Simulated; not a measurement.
AlNi$_{3}$

The calculation's input:

```
crystal:
  lattice:
    - [3.5230547267, 0.0, 0.0]
    - [0.0, 3.5230547267, 0.0]
    - [0.0, 0.0, 3.5230547267]
  atoms:
    - { symbol: Ni, position: [0.5, 0.5, 0.0], spin: 1.0 }
    - { symbol: Ni, position: [0.5, 0.0, 0.5], spin: 1.0 }
    - { symbol: Ni, position: [0.0, 0.5, 0.5], spin: 1.0 }
    - { symbol: Al, position: [0.0, 0.0, 0.0] }
hamiltonian:
  xc: pbe
  pseudopotentials: { kind: paw }
magnetization:
  spin_polarized: true
kpoints:
  mp_grid: { grid: [8, 8, 8] }
scf:
  occupations: { method: gaussian, width: 0.024 }
output:
  forces: true
  stress: true
  eigenvalues: true
  write_density: true
  write_potential: true
  elf: true
  volumetric_format: npy
```

Run with:

```sh
dft run input.yaml --threads 2 --pin off --max-ram 5632MiB --backend cpu --events-out ev --progress --plain --runs-dir out
```

Below, planes, directions and counts refer to the conventional cell (a = 3.52 Å, b = 3.52 Å, c = 3.52 Å, α = 90.00°, β = 90.00°, γ = 90.00°).

Space group Pm-3m; a structure from a database of computed crystals, not necessarily the ambient phase; computed pressure about 7 GPa in this cell; spin-polarised.

Method: Kohn-Sham DFT of a periodic cell, PBE, built-in PAW.

Predict the valence pseudo-density, electron localisation function and spin density between the atoms.

Al–Ni (2.49 Å): ρ at the midpoint is about 0.3 e/Å³; the ELF is about 0.35 at the midpoint.
The spin density sits on Ni: +0.3 μB (×3) in one cell of 4 atoms: parallel moments (a ferromagnetic arrangement) in this solution. The cell of the calculation (4 atoms) carries 0.8 μB of net spin moment.

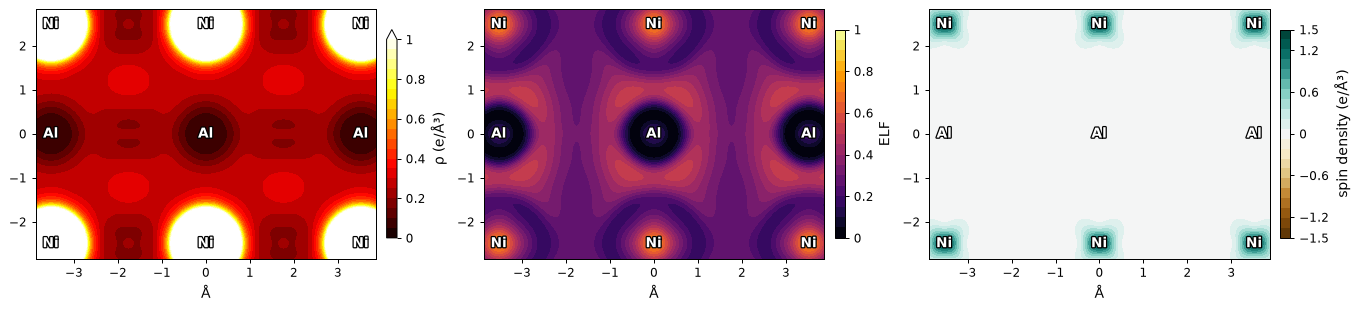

Computed valence pseudo-density, electron localisation function and spin density on the (101) plane of the conventional cell, in this order. 

In a PAW calculation such maps are meaningful between the atoms, not at the nuclei.

Run time: the PBE single point behind this (4 atoms in its input) needed 4.1 s of wall time on 2 threads of Intel Xeon 6975P-C (Granite Rapids), with a peak memory of 0.49 GiB. The host was shared, so the time is rough. The program was a development build.
